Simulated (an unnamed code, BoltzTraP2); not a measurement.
# SrAlSiH: band edges, effective masses and transport

Wanted: the gap, valleys, effective masses and constant-relaxation-time transport of SrAlSiH.

Method: DFT LDA, scalar-relativistic, plane waves, PAW, in the unnamed code.

### 1. Set-up

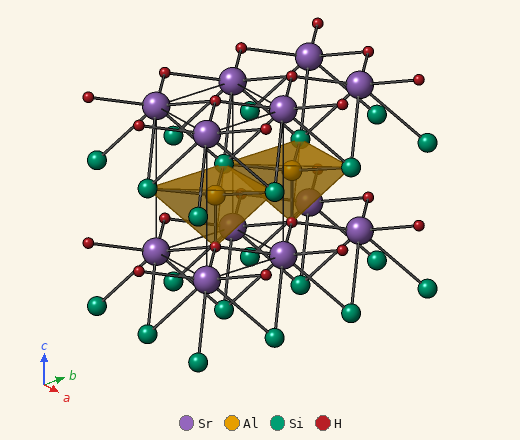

Start, viewed slightly off an axis; strontium purple, aluminium orange, silicon teal, hydrogen red. 1×2×1 cells are drawn. Some periodic images of atoms are drawn too.

### 2. A first look on a coarse mesh

A cheap first run: it tells metal from semiconductor and sets the mesh and the occupations of what follows.

input.yaml reads:

```yaml
crystal:
  lattice:
    - [4.229391, 0.0, 0.0]
    - [-2.114695, 3.66276, 0.0]
    - [0.0, 0.0, 4.964784]
  atoms:
    - { symbol: Sr, position: [0.0, 0.0, 0.000185] }
    - { symbol: Al, position: [0.666667, 0.333333, 0.460426] }
    - { symbol: Si, position: [0.333333, 0.666667, 0.554735] }
    - { symbol: H, position: [0.666667, 0.333333, 0.107654] }
kpoints:
  mp_grid: { grid: [6, 6, 4] }
hamiltonian:
  xc: lda
scf:
  occupations: { method: gaussian, width: 0.1 }
output:
  forces: true
  stress: true
  eigenvalues: true
```

Launch:

```
dft run input.yaml --threads 2 --pin off --max-ram 5120MiB --backend cpu --events-out ev --progress --plain --runs-dir out
```

Numbers of over 12 decimals in the logs are rounded to 6 here.

Log:

```text
Warning: the atoms were moved onto the symmetric positions of the space group found under crystal.symmetry.tolerance 1.0e-5 (fractional; no operation is sought that the atoms, as they stand in a round, miss by more than twice it, and no atom is moved by as much as it), and the run uses the moved positions. Before a round's move an operation carried an atom to 5.29e-6 Å from where it should land, the largest such dist [...]
Engine: dft, x86_64-unknown-linux-gnu
Pseudopotentials: kind: paw
Pseudopotential: Sr, paw, valence charge 10, recommended cutoff 420 eV (normal), Sr.paw
Pseudopotential: Al, paw, valence charge 3, recommended cutoff 420 eV (normal), Al.paw
Pseudopotential: Si, paw, valence charge 4, recommended cutoff 420 eV (normal), Si.paw
Pseudopotential: H, paw, valence charge 1, recommended cutoff 420 eV (normal), H.paw
Functional definition: SPW92
  exchange = slater_x
  correlation = pw_c
Crystal: 4 atoms, lattice volume = 76.911 Å³
Basis set: ecut = 420 eV, 1475 PW (Γ)
Bands: 13, of which v1, the nominal top of the filled ones, is band 9 counted from 1 (8 counted from 0)
Symmetry: 6 space group operations
Space group: P3m1 (ITA 156), of the structure as read, at distance tolerance 4.3e-5 Å
k-points: 24 of 144 (time reversal used)
Non-local potential: Sr, projectors of the file, l = 0: 3, l = 1: 2, l = 2: 2
Non-local potential: Al, projectors of the file, l = 0: 2, l = 1: 2, l = 2: 1
Non-local potential: Si, projectors of the file, l = 0: 2, l = 1: 2, l = 2: 2
Non-local potential: H, projectors of the file, l = 0: 2, l = 1: 1
PAW form: soft (Blöchl's): semilocal exchange-correlation on the pseudo side does not see the compensation charge
PAW frozen core: Sr, regenerated for the run's functional, and the local potential with it (the file was generated under x = pbe(κ = 0.804, μ = 0.219515), c = pbe(β = 0.066725))
PAW frozen core: Al, regenerated for the run's functional, and the local potential with it (the file was generated under x = pbe(κ = 0.804, μ = 0.219515), c = pbe(β = 0.066725))
PAW frozen core: Si, regenerated for the run's functional, and the local potential with it (the file was generated under x = pbe(κ = 0.804, μ = 0.219515), c = pbe(β = 0.066725))
PAW one-centre angular grid: Sr, 110 points (default); XC on 64 Gauss nodes
PAW one-centre angular grid: Al, 110 points (default); XC on 64 Gauss nodes
PAW one-centre angular grid: Si, 110 points (default); XC on 64 Gauss nodes
PAW one-centre angular grid: H, 110 points (default); XC on 64 Gauss nodes
Initial density: superposition of atomic densities (neutral atoms: chi_scale 0, normalization atom), corrected by the library's trained network
Initial wavefunctions: pseudopotential atomic-orbital guess
Functional: x = slater, c = lda
SCF iter   1: F=—  HF=-4583.396932 eV  |F-HF|=—  |Δ(HF+E_count)|=         —  Δρ=6.57e-3  dr2=2.62e-2  ethr=1.77e-3  ⟨swp⟩=6.8  Hψ=2358  notcnv=0
preconditioner: auto → Resta (q_TF=auto, 2.142 Å⁻¹)  ε∞=5.0  [insulator: Δε(μ)=0.470 eV  Ē_g=6.679 eV  σ=0.100 eV  W_gap=1.00  n_scr=20 (ndim 8)  ℏωp=13.4 eV  f_vac=0.000  D(μ)=0.00/eV (n_scr^D=0)  ε∞_Penn≈5.0]
SCF iter   2: F=—  HF=-4583.391099 eV  |F-HF|=—  |Δ(HF+E_count)|=   5.83e-3  Δρ=3.33e-3  dr2=7.48e-3  ethr=1.46e-4  ⟨swp⟩=1.4  Hψ=525  notcnv=0
SCF iter   3: F=—  HF=-4583.389176 eV  |F-HF|=—  |Δ(HF+E_count)|=   1.92e-3  Δρ=4.70e-4  dr2=1.64e-4  ethr=4.16e-5  ⟨swp⟩=2.1  Hψ=424  notcnv=0
SCF iter   4: F=—  HF=-4583.389146 eV  |F-HF|=—  |Δ(HF+E_count)|=   2.99e-5  Δρ=1.30e-4  dr2=1.48e-5  ethr=9.12e-7  ⟨swp⟩=2.2  Hψ=500  notcnv=0
SCF iter   5: F=—  HF=-4583.389153 eV  |F-HF|=—  |Δ(HF+E_count)|=   6.54e-6  Δρ=2.76e-5  dr2=7.33e-7  ethr=8.25e-8  ⟨swp⟩=2.0  Hψ=520  notcnv=0
SCF iter   6: F=-4583.389153 eV  HF=-4583.389153 eV  |F-HF|=4.19e-8  |Δ(HF+E_count)|=   5.14e-9  Δρ=7.65e-6  dr2=8.01e-8  ethr=5.56e-10  ⟨swp⟩=7.2  Hψ=1844  notcnv=0
SCF 1 converged in 6 iterations: F = -4583.389153 eV  dr2 = 8.01e-8
  greatest PAW one-centre occupation: 0.986 electrons in one spin orbital (limit 2), on the Sr atom at site 0 (counted from 0), in its partial waves of l = 0
SCF converged after 6 iterations
Free energy (F): -4583.389153 eV
Harris-Foulkes:  -4583.389153 eV  (|F-HF|=4.19e-8)
Internal energy: -4583.389152 eV  (E = F + TS)
E sigma→0 (E₀):  -4583.389152 eV
Entropy (-TS):   -0.000001 eV (-0.000 meV/atom)
Fermi energy:    6.854130 eV
--- Per-component energies (eV) ---
  E_band       = -92.753376
  E_kinetic    = 320.879640
  E_local      = -716.512294  (includes V_loc(G=0)·N_el)
  E_nonlocal   = 244.866672
  E_hartree    = 178.970940
  E_xc         = -274.058134
  E_vxc        = -249.148299  (∫ρ·V_xc dr)
  E_paw        = -3526.956508  (= ΣΔE_a)
  E_vpaw       = -50.777497  (= ΣTr[D̂ρ^β])
  E_aug_tail   = -0.001152  (compensation charges beyond the density's cutoff)
  E_ewald      = -811.012499
  E_core_change = 0.434183  (= ΣΔE_core)
  E_smearing   = -0.000001  (= −TS)
  E_closure    = 0.000000  (closes the sum)
  Σ components = -4583.389153   (vs F -4583.389153, Δ=0.00e0)
--- Forces (eV/Å), atoms counted from 1 ---
  atom   1  Sr     0.00000000     0.00000000     0.01517828
  atom   2  Al     0.00000000    -0.00000000     0.03967956
  atom   3  Si    -0.00000000     0.00000000     0.00173527
  atom   4  H     -0.00000000    -0.00000000    -0.05658171
  max |Σ_I F_I| component: 1.14e-5 eV/Å
--- Stress (GPa, compression-positive) ---
       -3.490845       0.000000      -0.000000
        0.000000      -3.490845      -0.000000
       -0.000000      -0.000000      -3.413214
  P = ⅓ Tr σ = -3.4650 GPa (-34.650 kbar)
--- Band table (eV; the first three rows and the last of 24) ---
  k-point 0: bands = [... 5 lower, 2.2183, 5.1479, 5.9338, 5.9338, 8.0443, 9.5091, 9.5091, 10.8190]
  k-point 1: bands = [... 5 lower, 1.4169, 5.8848, 6.1044, 6.1044, 8.3661, 8.7299, 8.7299, 9.9702]
  k-point 2: bands = [... 5 lower, 0.6892, 6.3176, 6.3176, 6.5961, 8.3191, 8.3191, 8.5483, 9.2439]
  k-point 23: bands = [... 5 lower, 0.5488, 2.8283, 3.6750, 5.4002, 8.5543, 10.6848, 11.3686, 11.4605]
```

Wall time 2 s (2 threads of Intel Xeon 6975P-C (Granite Rapids), shared host); peak memory 0.39 GiB; 2.7 s of CPU time.

In the SCF lines HF is the Harris–Foulkes energy and dr2 the Hartree energy of the density residual, in eV; the loop may stop once dr2 is under the threshold and the program's other checks hold. Hψ counts applications of the Hamiltonian.

A gap read on the k-mesh alone can miss the band edges.

Numbers from this step:

```
free energy                         : -4583.3892 eV
pressure                            : -3.465 GPa
energy per atom                     : -1145.8473 eV
volume per atom                     : 19.23 Å³
VBM k                               : 0, 0, -0.5
CBM k                               : 0, -0.5, 0
gap on the ground-state mesh        : 0.5354 eV
direct gap on the ground-state mesh : 1.233 eV
```

Force by atom:

| atom | x (eV/Å) | y (eV/Å) | z (eV/Å) | size |
| --- | --- | --- | --- | --- |
| Sr1 | 0.0000 | 0.0000 | 0.0152 | 0.0152 |
| Al2 | 0.0000 | 0.0000 | 0.0397 | 0.0397 |
| Si3 | 0.0000 | 0.0000 | 0.0017 | 0.0017 |
| H4 | 0.0000 | 0.0000 | -0.0566 | 0.0566 |

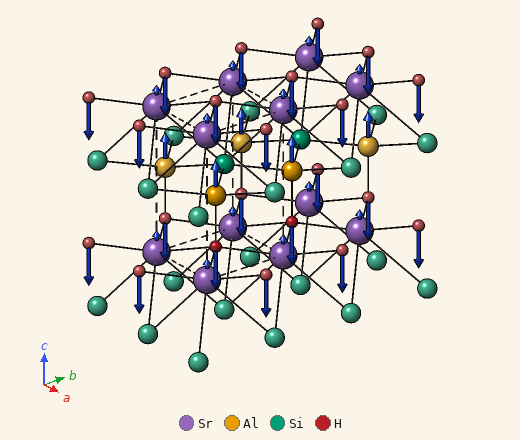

Force as arrows, the longest 0.0566 eV/Å. 1×2×1 cells are drawn. Some periodic images of atoms are drawn too.

The cell starts stretched (-3.5 GPa), and the mesh shows a gap of 0.54 eV.

### 3. Relaxation

Gaps and masses hang on the geometry, which is therefore relaxed at this level first.

input.yaml, the sections that differ from step 2:

```yaml
kpoints:
  mp_grid: { grid: [12, 12, 8] }
scf:
  occupations: { method: gaussian, width: 0.02 }
relax:
  adjacent_minimum: "off"
  f_tol: 0.005
  max_steps: 80
  cell: { stress_tol: 0.05 }
# crystal, hamiltonian, output: as in step 2
```

Log:

```text
[...]
Crystal: 4 atoms, lattice volume = 76.911 Å³
Basis set: ecut = 420 eV, 1475 PW (Γ)
Bands: 13, of which v1, the nominal top of the filled ones, is band 9 counted from 1 (8 counted from 0)
Symmetry: 6 space group operations
[...]
k-points: 131 of 1152 (time reversal used)
[...]
SCF iter   1: F=—  HF=-4583.405361 eV  |F-HF|=—  |Δ(HF+E_count)|=         —  Δρ=6.66e-3  dr2=2.74e-2  ethr=1.77e-3  ⟨swp⟩=7.5  Hψ=13571  notcnv=0
[...]
SCF iter   6: F=-4583.397314 eV  HF=-4583.397314 eV  |F-HF|=3.25e-8  |Δ(HF+E_count)|=   1.33e-8  Δρ=7.12e-6  dr2=6.52e-8  ethr=5.56e-10  ⟨swp⟩=6.6  Hψ=9319  notcnv=0
SCF 1 converged in 6 iterations: F = -4583.397314 eV  dr2 = 6.52e-8
[...]
relax step   1: F+E_penalty+E_count = -4583.39731380 eV  Δ(F+E_penalty+E_count) = +0.000e0 eV  max|allowed force component| = 6.081e-2 eV/Å  Δτ_max = 0.0000 Å  P = -3.454 GPa  Ω = 76.911 Å³  (6 SCF iters, dr2 threshold 1.00e-7 eV, accepted)
Crystal: 4 atoms, lattice volume = 70.312 Å³
Basis set: ecut = 420 eV, 1353 PW (Γ)
[...]
iter 1 solved again at ethr=1.70e-4 eV; its pass at ethr=3.10e-3 eV (dr2=3.07e-2 eV) is discarded
[...]
SCF iter   6: F=-4583.441254 eV  HF=-4583.441254 eV  |F-HF|=1.86e-8  |Δ(HF+E_count)|=   2.59e-7  Δρ=1.40e-5  dr2=6.69e-8  ethr=2.22e-9  ⟨swp⟩=7.0  Hψ=9664  notcnv=0
SCF 2 converged in 6 iterations: F = -4583.441254 eV  dr2 = 6.69e-8
relax step   2: F+E_penalty+E_count = -4583.44125426 eV  Δ(F+E_penalty+E_count) = -4.394e-2 eV  max|allowed force component| = 3.263e-1 eV/Å  Δτ_max = 0.0769 Å  P = +1.171 GPa  Ω = 70.312 Å³  energy of the carried Pulay correction = +2.051e-3 eV  (6 SCF iters, dr2 threshold 4.00e-7 eV, accepted)
Crystal: 4 atoms, lattice volume = 71.118 Å³
Basis set: ecut = 420 eV, 1389 PW (Γ)
[...]
SCF iter   6: F=-4583.448685 eV  HF=-4583.448686 eV  |F-HF|=3.15e-8  |Δ(HF+E_count)|=   4.46e-8  Δρ=1.10e-5  dr2=8.55e-8  ethr=2.22e-9  ⟨swp⟩=6.8  Hψ=9319  notcnv=0
SCF 3 converged in 6 iterations: F = -4583.448685 eV  dr2 = 8.55e-8
relax step   3: F+E_penalty+E_count = -4583.44868549 eV  Δ(F+E_penalty+E_count) = -7.431e-3 eV  max|allowed force component| = 3.644e-1 eV/Å  Δτ_max = 0.1135 Å  P = +0.171 GPa  Ω = 71.118 Å³  energy of the carried Pulay correction = +1.790e-3 eV  (6 SCF iters, dr2 threshold 4.00e-7 eV, accepted)
[...]
relax step   4: F+E_penalty+E_count = -4583.46263755 eV  Δ(F+E_penalty+E_count) = -1.395e-2 eV  max|allowed force component| = 1.015e-1 eV/Å  Δτ_max = 0.0580 Å  P = -0.304 GPa  Ω = 71.696 Å³  energy of the carried Pulay correction = +1.605e-3 eV  (5 SCF iters, dr2 threshold 4.00e-7 eV, accepted)
[...]
relax step   5: F+E_penalty+E_count = -4583.46430229 eV  Δ(F+E_penalty+E_count) = -1.665e-3 eV  max|allowed force component| = 5.765e-2 eV/Å  Δτ_max = 0.0126 Å  P = -0.066 GPa  Ω = 71.371 Å³  energy of the carried Pulay correction = +1.709e-3 eV  (4 SCF iters, dr2 threshold 4.00e-7 eV, accepted)
[...]
relax step   6: F+E_penalty+E_count = -4583.46479750 eV  Δ(F+E_penalty+E_count) = -4.952e-4 eV  max|allowed force component| = 3.025e-3 eV/Å  Δτ_max = 0.0087 Å  P = -0.012 GPa  Ω = 71.247 Å³  energy of the carried Pulay correction = +1.749e-3 eV  (4 SCF iters, dr2 threshold 2.08e-7 eV, accepted)
[...]
SCF iter   5: F=-4583.463559 eV  HF=-4583.463559 eV  |F-HF|=4.55e-12  |Δ(HF+E_count)|=  7.91e-11  Δρ=2.65e-7  dr2=1.68e-11  ethr=1.00e-12  ⟨swp⟩=3.9  Hψ=7977  notcnv=0
SCF 7 converged in 5 iterations: F = -4583.463559 eV  dr2 = 1.68e-11
relax step   7: F+E_penalty+E_count = -4583.46355865 eV  Δ(F+E_penalty+E_count) = +1.239e-3 eV  max|allowed force component| = 2.792e-3 eV/Å  Δτ_max = 0.0000 Å  P = -0.035 GPa  Ω = 71.247 Å³  stress off target by 4.89e-2 GPa  SCF on the basis re-selected at this cell (its energy is not comparable with the rows above)  (5 SCF iters)
basis re-selected at this cell: Δ(F+E_penalty+E_count) = +1.239e-3 eV, ΔP = -0.023 GPa vs the last step (what re-selecting the basis moved, of the pressure what is left beyond the Pulay correction that the steps carried, after the strain that the cell walked since its last selection, with what the two solves' SCF thresholds leave and, on support functions, any second-order correction that the steps lacked; it is no measure of the basis error at this ecutwfc). The dense FFT grid was sized anew with the basis: this SCF ran on 30×30×32 points, the steps before it on 30×30×36, so part of this shift can come from that change (see relax.cell in the input reference). [rest of the remark cut]
SCF converged after 5 iterations
Free energy (F): -4583.463559 eV
[...]
Internal energy: -4583.463559 eV  (E = F + TS)
E sigma→0 (E₀):  -4583.463559 eV
Fermi energy:    7.654033 eV
[...]
--- Forces (eV/Å), atoms counted from 1 ---
  atom   1  Sr     0.00000000     0.00000000     0.00051115
  atom   2  Al     0.00000000    -0.00000000    -0.00098883
  atom   3  Si    -0.00000000     0.00000000    -0.00229793
  atom   4  H     -0.00000000     0.00000000     0.00279776
  max |Σ_I F_I| component: 2.21e-5 eV/Å
--- Stress (GPa, compression-positive) ---
       -0.028176       0.000000      -0.000000
        0.000000      -0.028176      -0.000000
       -0.000000      -0.000000      -0.048882
  P = ⅓ Tr σ = -0.0351 GPa (-0.351 kbar)
--- Band table (eV; the first three rows and the last of 131) ---
  k-point 0: bands = [... 5 lower, 3.0297, 5.9689, 6.4540, 6.4540, 8.7564, 10.1969, 10.1969, 11.7470]
  k-point 1: bands = [... 5 lower, 2.7381, 6.2104, 6.5100, 6.5100, 8.8847, 9.8349, 9.8349, 11.5372]
  k-point 2: bands = [... 5 lower, 2.1126, 6.6599, 6.6599, 6.7181, 9.2218, 9.3184, 9.3184, 10.7738]
  k-point 130: bands = [... 5 lower, 1.2058, 3.3438, 4.3071, 6.0492, 9.4945, 11.6907, 12.2799, 12.6534]
--- Relaxed structure (6 steps of the walk, 6 accepted, 1 SCFs on fresh bases) ---
  F+E_penalty+E_count = -4583.46355865 eV   max|allowed force component| = 2.792e-3 eV/Å   (the final SCF, on the basis selected at the relaxed cell)
  cell:  # Å, volume = 71.2467 Å³
    - [4.173043, -2.848290983387602e-7, -1.3209216221941591e-17]
    - [-2.086521, 3.613961, -4.834908701312123e-18]
    - [-1.5505993714450768e-17, -1.5505991597741978e-17, 4.724203]
  atoms:
    - { symbol: Sr, position: [6.537016088479726e-17, -2.731110369250489e-17, 0.00667141] }
    - { symbol: Al, position: [0.666667, 0.333333, 0.466300] }
    - { symbol: Si, position: [0.333333, 0.666667, 0.555298] }
    - { symbol: H, position: [0.666667, 0.333333, 0.094730] }
```

It took 29 s on 2 threads; peak memory 0.55 GiB.

Relaxation path:

| step | energy less that of the first step (eV) | largest force component (eV/Å) | pressure (GPa) | volume (Å³) |
| --- | --- | --- | --- | --- |
| 1 | 0.0000 | 0.0608 | -3.45 | 76.91 |
| 2 | -0.0439 | 0.3263 | 1.17 | 70.31 |
| 3 | -0.0514 | 0.3644 | 0.17 | 71.12 |
| 4 | -0.0653 | 0.1015 | -0.30 | 71.70 |
| 5 | -0.0670 | 0.0576 | -0.07 | 71.37 |
| 6 | -0.0675 | 0.0030 | -0.01 | 71.25 |
| 7* | -0.0662 | 0.0028 | -0.04 | 71.25 |

Relaxation steps marked * repeat the geometry before them on a plane-wave basis chosen anew for their cell, so energy and pressure can jump there.

Forces are held to the 6 operations that the run works with; a distortion that breaks them can't arise in this run.

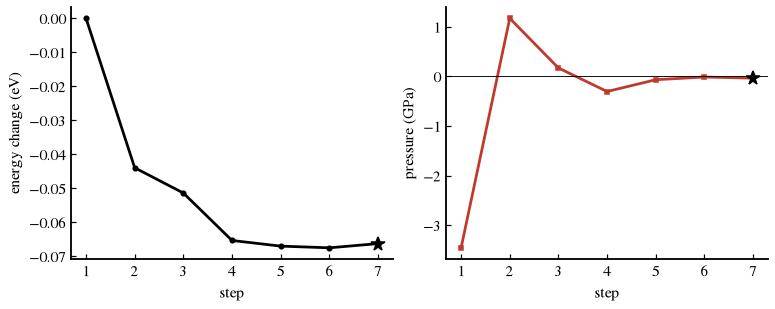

Energy and pressure along the relaxation. Stars mark steps on a basis chosen anew.

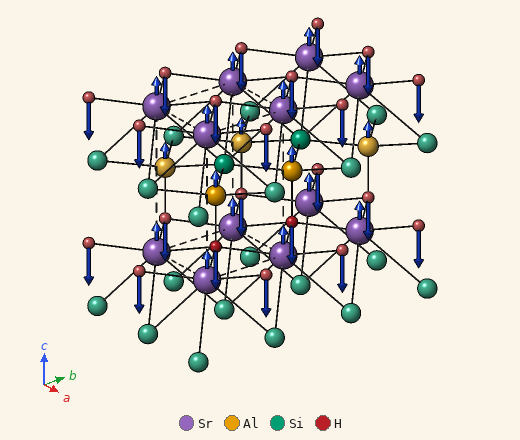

Displacements in the relaxation, exaggerated, measured against the changing cell; the longest in the cell stands for 0.06 Å. 1×2×1 cells are drawn. Some periodic images of atoms are drawn too.

| conventional cell, symmetrised | before | after | change |
| --- | --- | --- | --- |
| a (Å) | 4.229 | 4.173 | -1.3 % |
| b (Å) | 4.229 | 4.173 | -1.3 % |
| c (Å) | 4.965 | 4.724 | -4.8 % |
| volume (Å³/atom) | 19.23 | 17.81 | -7.4 % |

The atoms that moved most (Å, as changes of fractional coordinates times the final cell):

| atom | dx | dy | dz | length |
| --- | --- | --- | --- | --- |
| H4 | 0.000 | 0.000 | -0.061 | 0.061 |
| Sr1 | 0.000 | 0.000 | 0.031 | 0.031 |
| Al2 | 0.000 | 0.000 | 0.028 | 0.028 |

This step gave:

| Quantity | Value |
| --- | --- |
| free energy | -4583.4636 eV |
| pressure | -0.03508 GPa |
| energy per atom | -1145.8659 eV |
| volume per atom | 17.81 Å³ |
| CBM k | 0, -0.5, 0.125 |
| gap on the ground-state mesh | 0.4271 eV |
| direct gap on the ground-state mesh | 1.351 eV |

The relaxation ends with a largest force component of 0.0028 eV/Å and a pressure of -0.04 GPa.

### 4. Tighter thresholds

The runs that follow take small differences, which need a base closer to rest than an ordinary relaxation gives.

input.yaml reads:

```yaml
crystal:
  lattice:
    - [4.1730425413, -2.848e-07, 0.0]
    - [-2.086521024, 3.6139609943, 0.0]
    - [0.0, 0.0, 4.7242032406]
  atoms:
    - { symbol: Sr, position: [0.0, 0.0, 0.0066714145] }
    - { symbol: Al, position: [0.6666666667, 0.3333333333, 0.4663002814] }
    - { symbol: Si, position: [0.3333333333, 0.6666666667, 0.5552983907] }
    - { symbol: H, position: [0.6666666667, 0.3333333333, 0.0947299134] }
kpoints:
  mp_grid: { grid: [12, 12, 8] }
hamiltonian:
  xc: lda
scf:
  occupations: { method: fixed }
output:
  forces: true
  stress: true
  eigenvalues: true
relax:
  adjacent_minimum: "off"
  f_tol: 0.001
  max_steps: 60
  cell: { stress_tol: 0.01 }
```

Log:

```text
[...]
Crystal: 4 atoms, lattice volume = 71.247 Å³
Basis set: ecut = 420 eV, 1389 PW (Γ)
Bands: 13, of which v1, the nominal top of the filled ones, is band 9 counted from 1 (8 counted from 0)
Symmetry: 6 space group operations
[...]
k-points: 131 of 1152 (time reversal used)
[...]
--- Relaxed structure (6 steps of the walk, 5 accepted, 1 SCFs on fresh bases) ---
[...]
cell:  # Å, volume = 71.1938 Å³
    - [4.172900, -2.8479370294337895e-7, 1.1029423842126774e-19]
    - [-2.086450, 3.613837, 0]
    - [1.2486151123127196e-19, 0, 4.721020]
  atoms:
[...]
- { symbol: Al, position: [0.666667, 0.333333, 0.466417] }
    - { symbol: Si, position: [0.333333, 0.666667, 0.555158] }
    - { symbol: H, position: [0.666667, 0.333333, 0.094683] }
[key lines of the parts left out:]
SCF converged after 6 iterations
Free energy (F): -4583.463564 eV
Fermi energy:    7.450112 eV
P = ⅓ Tr σ = -0.0004 GPa (-0.004 kbar)
```

Run time: 25 s. Hardware: 2 threads; peak memory 0.52 GiB.

Little changed from the start: no atom moved by 0.005 Å and no cell edge by 0.1 %.

This step gave:

```
pressure                            : -4.49e-4 GPa
volume per atom                     : 17.80 Å³
gap on the ground-state mesh        : 0.4259 eV
direct gap on the ground-state mesh : 1.352 eV
```

[end of part 1 of 3]

[Launcher and loader lines and one remark on files are left out of these logs.]

[Logs are printed without paths, hosts, clocks, repeated set-up lines and the standing remarks that a program may print on its own settings, such as how far it seeks lower states.]

[Hosts, paths, dates, database ids (printed as entryN), source tags and the programs' standing remarks are cut or masked in the printed files.]
